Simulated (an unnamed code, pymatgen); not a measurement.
# Lattice constants of ThPb₃: measured and computed

ThPb₃ (space group Pm3̄m, No. 221); a = 4.859 Å, as measured (Journal of the Less-Common Metals 92, 85 (1983)). The cell and the atoms were relaxed at zero pressure with four functionals in the unnamed code.

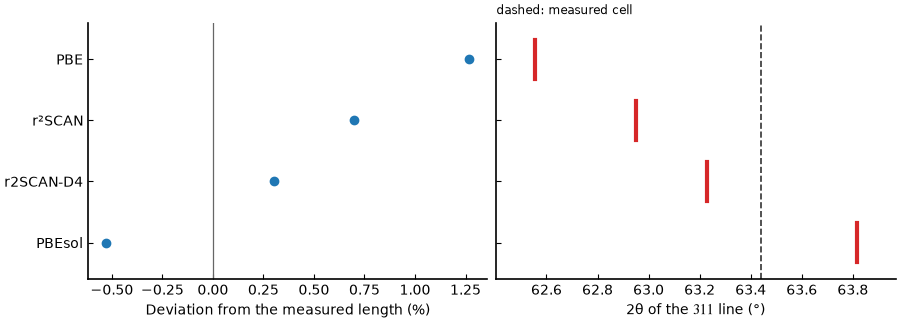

r2SCAN-D4 comes closest to the measured volume (+0.9 %); PBEsol gives the smallest cell (−1.6 %) and PBE the largest (+3.9 %). In a powder pattern that matters: with Cu Kα₁ radiation (1.5406 Å) the (311) line stands at 63.44° for the measured cell and between 62.56° and 63.82° for the computed ones, a smaller cell giving the larger angle. The computed cells leave out thermal expansion and zero-point motion, which usually make a real cell slightly larger; the temperature of the measurement isn't recorded.

| functional | a (Å) | volume (%) |
| --- | --- | --- |
| measured | 4.859 |  |
| PBEsol | 4.833 | −1.6 |
| r2SCAN-D4 | 4.874 | +0.9 |
| r²SCAN | 4.893 | +2.1 |
| PBE | 4.921 | +3.9 |

What the underlying runs cost (ThPb3), all on 2 threads of Intel Xeon Platinum 8488C (Sapphire Rapids), shared host:

| program | run | level | atoms | k-mesh | cutoff | wall time |
| --- | --- | --- | --- | --- | --- | --- |
| pymatgen | X-ray powder pattern | – | – | – | – | 1.5 s |
| unnamed code | cell relaxation | PBEsol | 4 | 7×7×7 | 420 eV | 8.9 s |
| unnamed code | cell relaxation | r2SCAN | 4 | 7×7×7 | 500 eV | 16 s |
| unnamed code | cell relaxation | r2SCAN-D4 | 4 | 7×7×7 | 500 eV | 13 s |
| unnamed code | cell relaxation | PBE | 4 | 7×7×7 | 420 eV | 8.5 s |
